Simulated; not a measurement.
**Al2H (doublet): inputs that go wrong at angle Al2–Al1–H3 = 107.6°**

4 inputs are run for Al2H (doublet) as typed; the log has to tell whether the result can be used and what must change.

Computed with an electronic-structure code, Gaussian basis. Level: the settings change from run to run.

24 further runs of the same task are left out: 8 for a known fault of the program, 1 for a mislabelled method, 12 that didn't finish, 3 set aside as unsound or not needed.

### Step 1. The system

The geometry derives from a PBE0/def2-TZVP stationary point (not a proven minimum). One angle is set to the value named; bond lengths are kept.

3 atoms, charge 0, spin multiplicity 2.

Atoms are counted from 1 here; the program's logs count them from 0.

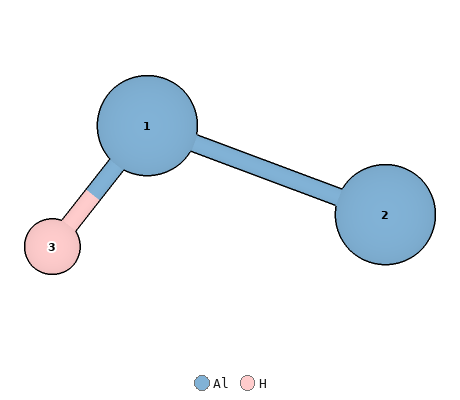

The structure; aluminium light blue, hydrogen pink; atoms are numbered from 1 in the order of the file.

### Step 2. Try 1

File in.yaml:

```yaml
crystal:
  periodic: [false, false, false]
  atoms:
    - {symbol: Al, position_ang: [-0.793548, 0.000000, 1.036328]}
    - {symbol: Al, position_ang: [0.787467, 0.000000, -1.123854]}
    - {symbol: H, position_ang: [0.162779, 0.000000, 2.342983]}
basis:
  gaussian: {orbitals: STO-3G}
magnetization: {spin_polarized: false, initial_magnetization: 1}
correlation: {method: ccsdtqp, electrons: outside_noble_gas}
scf: {lower_state_search: off}
output: {forces: true}
```

Run with:

```bash
$ dft run in.yaml --threads 1 --pin off --events-out ev --progress --plain --max-ram 2502MiB
```

The log of the run:

```text
Error: YAML parse error: error: line 10 column 23: unknown variant `ccsdtqp`, expected one of mp2, rpa, ccsd, ccsd_t, bccd, bccd_t, ccsdt, ccsdt_q, ccsdt_q_b, ccsdtq, fci, sc_nevpt2, fic_nevpt4_sd, fic_mrcisd_q, fic_mrcisd_q_relaxed
  --> <input>:10:23
   |
 8 |   gaussian: {orbitals: STO-3G}
 9 | magnetization: {spin_polarized: false, initial_magnetization: 1}
10 | correlation: {method: ccsdtqp, electrons: outside_noble_gas}
   |                       ^ unknown variant `ccsdtqp`, expected one of mp2, rpa, ccsd, ccsd_t, bccd, bccd_t, ccsdt, ccsdt_q, ccsdt_q_b, ccsdtq, fci, sc_nevpt2, fic_nevpt4_sd, fic_mrcisd_q, fic_mrcisd_q_relaxed
11 | scf: {lower_state_search: off}
12 | output: {forces: true}
   |
```

Wall time 0.03 s (1 thread of Intel Xeon Platinum 8259CL at 2.50GHz, shared host).

**Diagnosis.** The run was refused. The method's name isn't one that the program knows. To mend it, name one from the list in the message.

### Step 3. Try 2

File in.yaml:

```yaml
crystal:
  periodic: [false, false, false]
  atoms:
    - {symbol: Al, position_ang: [-0.793548, 0.000000, 1.036328]}
    - {symbol: Al, position_ang: [0.787467, 0.000000, -1.123854]}
    - {symbol: H, position_ang: [0.162779, 0.000000, 2.342983]}
basis:
  gaussian: {orbitals: "6-31G*"}
magnetization: {spin_polarized: false, initial_magnetization: 1}
correlation: {active_space: {ras: {orbitals: [13, 1, 26], electrons: 24, max_holes: 2, max_particles: 2}, fixed_orbitals: true}}
accuracy: high
output: {forces: true}
```

The command is unchanged.

The log of the run:

```text
Functional definition: HF
  name "HF"
  cite "Fock, Z. Phys. 61, 126 (1930) doi:10.1007/BF01340294"
  parent pbe
  exchange = exact_x
  correlation = 0
706 factors; integrals over basis functions are off by at most 3.1e-9 eV
mean field evaluation 1: about -13177.7401 eV, gradient 7.5e0 eV
mean field evaluation 2: about -13177.7556 eV, gradient 7.5e0 eV
mean field evaluation 4: about -13178.3876 eV, gradient 1.0e0 eV
mean field evaluation 8: about -13178.4069 eV, gradient 1.7e-1 eV
mean field evaluation 16: about -13178.4093 eV, gradient 1.5e-8 eV
mean field evaluation 32: about -13178.6743 eV, gradient 1.7e-4 eV
mean field evaluation 64: about -13178.6743 eV, gradient 1.0e-6 eV
mean field evaluation 96: about -13178.4088 eV, gradient 1.5e-1 eV
mean field -13178.67431658 eV, -484.3073483080 hartree, gradient 4.4e-8 eV, S^2 0.750000; 10 other end points of the search recorded, 0 dependent functions left out
reference -13178.67431658 eV, -484.3073483080 hartree; 14, 13 occupied and 26, 27 virtual orbitals, 706 factors
Error: 24 electrons in 40 orbitals form no window around the highest filled level of the reference
```

Wall time 2.6 s (1 thread of Intel Xeon Platinum 8259CL at 2.50GHz, shared host).

What is wrong: The run stopped with an error. The electron count of the restricted space is wrong. Fix: count the correlated electrons again.

(Part 1 of 3 ends here.)
